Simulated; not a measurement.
**Single-point calculation, with input and output: K₈H₂Cl₈O (part 1 of 2)**

- system: K₈H₂Cl₈O (slab, 19 atoms in the cell)
- method: DFT PBE+D3(BJ), scalar-relativistic, plane waves, PAW, no spin polarisation

The structure derives from an entry of the Crystallography Open Database. It belongs to a series of runs on one base structure; here: the whole at its places in the relaxed adsorbed structure. Figures and captions count atoms from 1; the log counts them from 0 in places.

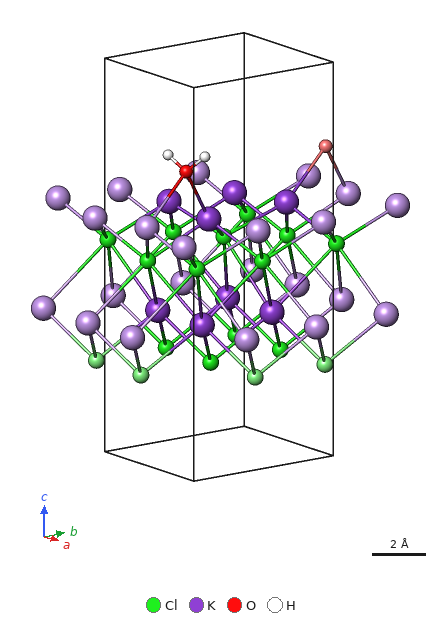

*The input geometry (ball-and-stick view of the cell of the calculation, with the vacuum cut short, seen slightly off an axis; neighbours outside the cell are drawn fainter).*

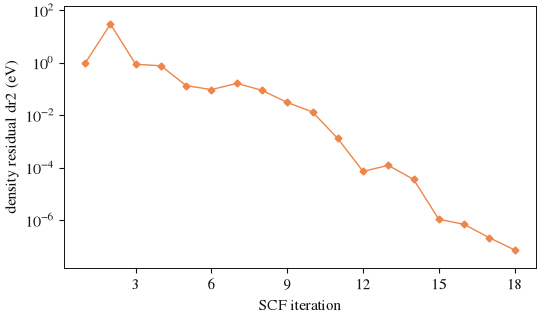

*Convergence of the self-consistent field: density residual dr2 against the SCF iteration.*

The residual comes down, with one marked jump up, by a factor of about 30, at step 2.

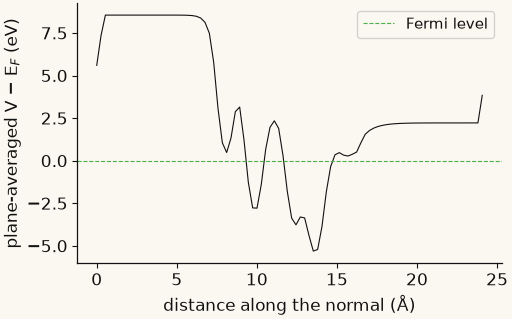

*Plane average of the electrostatic potential energy of an electron across the cell, from the Fermi level.*

The vacuum level lies 2.22 eV above the Fermi level on the upper side and 8.55 eV on the lower.

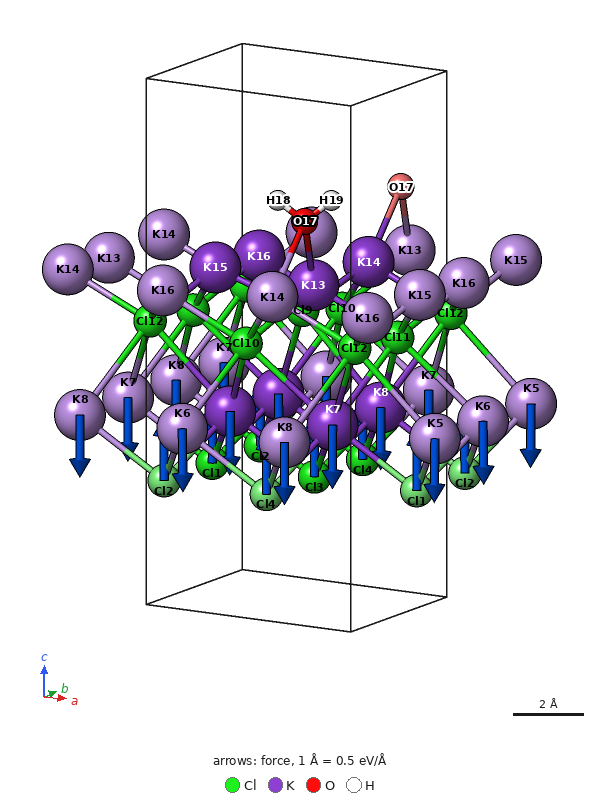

*Forces on the atoms as blue arrows (ball-and-stick view of the cell of the calculation, with the vacuum cut short, seen slightly off an axis; neighbours outside the cell are drawn fainter; atoms are numbered from 1 in the order of the input); the smallest are left out.*

The largest act on K5, K7 (0.94 eV/Å); Cl1, Cl3 (0.93 eV/Å); K6 (0.93 eV/Å); Cl2, Cl4 (0.93 eV/Å), among others. The geometry is not a stationary point of this energy.

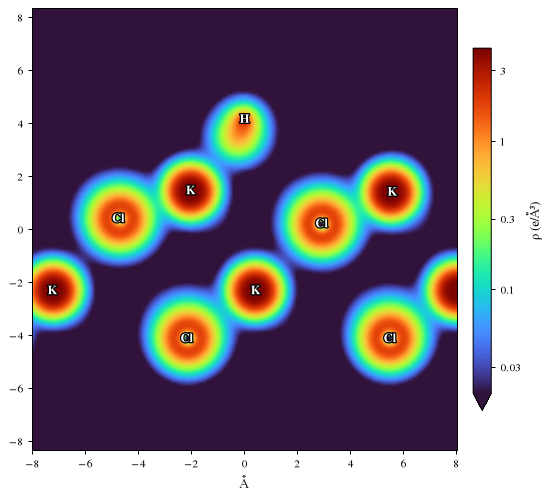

*Valence charge density (pseudo) on the (110) plane of the calculation cell, a cut from vacuum to vacuum.*

K–Cl (2.90 Å): the density is about 0.15 e/Å³ at the midpoint. K–Cl (3.13 Å): the density is about 0.1 e/Å³ at the midpoint. The density dies away to nearly zero in the vacuum. The fields are those of the smooth PAW valence density.

These pictures come from the run below.

**The input**
```yaml
crystal:
  lattice:
    - [8.8578477453, 0.0, 0.0]
    - [-4.4289238726, 7.6711211703, 0.0]
    - [0.0, 0.0, 24.3448017988]
  atoms:
    - { symbol: Cl, position: [0.1666666667, 0.3333333333, 0.3286122461] }
    - { symbol: Cl, position: [0.1666666667, 0.8333333333, 0.3286122461] }
    - { symbol: Cl, position: [0.6666666667, 0.3333333333, 0.3286122461] }
    - { symbol: Cl, position: [0.6666666667, 0.8333333333, 0.3286122461] }
    - { symbol: K, position: [0.3333333333, 0.1666666667, 0.402882746] }
    - { symbol: K, position: [0.3333333333, 0.6666666667, 0.402882746] }
    - { symbol: K, position: [0.8333333333, 0.1666666667, 0.402882746] }
    - { symbol: K, position: [0.8333333333, 0.6666666667, 0.402882746] }
    - { symbol: Cl, position: [0.5192353083, 0.5227217021, 0.5146755684] }
    - { symbol: Cl, position: [0.4904839027, -0.0050063493, 0.4961534429] }
    - { symbol: Cl, position: [-0.0028794046, 0.4935805421, 0.4990369321] }
    - { symbol: Cl, position: [0.0123170465, 0.0148219819, 0.5067212034] }
    - { symbol: K, position: [0.6672813892, 0.3197736415, 0.5579040231] }
    - { symbol: K, position: [0.6786815381, 0.8693377664, 0.5631081398] }
    - { symbol: K, position: [0.1739482535, 0.3494056975, 0.5616701979] }
    - { symbol: K, position: [0.1641284856, 0.8247733803, 0.555734357] }
    - { symbol: O, position: [0.7154438319, 0.1264502764, 0.6435236108] }
    - { symbol: H, position: [0.6149742907, 0.0612179512, 0.6681341867] }
    - { symbol: H, position: [0.8117535451, 0.1992850276, 0.6686889545] }
basis:
  ecutwfc: 420
kpoints:
  mp_grid: { grid: [2, 2, 1] }
hamiltonian:
  xc: pbe
  dispersion: d3bj
scf:
  occupations: { method: gaussian, width: 0.05 }
output:
  forces: true
  eigenvalues: true
  write_density: true
  volumetric_format: npy
efield:
  axis: 3
  dipole_correction: true
  ramp_width: 0.04
```

Launched with:
```bash
dft run input.yaml --threads 4 --pin off --max-ram 10240MiB --backend cpu --events-out ev --progress --plain --runs-dir out
```

**Log**
```
Engine: dft, aarch64-unknown-linux-gnu
Pseudopotentials: kind: paw
Pseudopotential: Cl, paw, valence charge 7, recommended cutoff 420 eV (normal), Cl.paw
Pseudopotential: K, paw, valence charge 9, recommended cutoff 420 eV (normal), K.paw
Pseudopotential: O, paw, valence charge 6, recommended cutoff 420 eV (normal), O.paw
Pseudopotential: H, paw, valence charge 1, recommended cutoff 420 eV (normal), H.paw
Functional definition: PBE
  parameter kappa = 0.804
  parameter beta = 0.06672455060314922
  exchange = pbe_x(kappa = kappa, mu = beta*pi^2/3)
  correlation = pbe_c(beta = beta)
Crystal: 19 atoms, lattice volume = 1654.220 Å³
Basis set: ecut = 420 eV, 32307 PW (Γ), exchange–correlation on 120×120×360 points (8 copies of the dense FFT grid, shifted against one another)
Bands: 87, of which v1, the nominal top of the filled ones, is band 68 counted from 1 (67 counted from 0)
Symmetry: 1 space group operations
Space group: P1 (ITA 1), of the structure as read, at distance tolerance 1.2e-4 Å
k-points: 4
Non-local potential: Cl, projectors of the file, l = 0: 2, l = 1: 2, l = 2: 2
Non-local potential: K, projectors of the file, l = 0: 3, l = 1: 2, l = 2: 2
Non-local potential: O, projectors of the file, l = 0: 2, l = 1: 2, l = 2: 1
Non-local potential: H, projectors of the file, l = 0: 2, l = 1: 1
PAW form: soft (Blöchl's): semilocal exchange-correlation on the pseudo side does not see the compensation charge
PAW one-centre angular grid: Cl, 110 points (default); XC on 64 Gauss nodes
PAW one-centre angular grid: K, 110 points (default); XC on 64 Gauss nodes
PAW one-centre angular grid: O, 110 points (default); XC on 64 Gauss nodes
PAW one-centre angular grid: H, 110 points (default); XC on 64 Gauss nodes
Initial density: superposition of atomic densities (neutral atoms: chi_scale 0, normalization atom), corrected by the library's trained network
Initial wavefunctions: pseudopotential atomic-orbital guess
Functional: x = pbe(κ = 0.804, μ = 0.2195149727645171), c = pbe(β = 0.06672455060314922)
```

The PBE+D3(BJ) single point behind this (19 atoms in its input) took 16 s of wall time on 4 threads of Arm Neoverse V1, with a peak memory of 3.1 GiB. The host was shared, and the program was a development build.
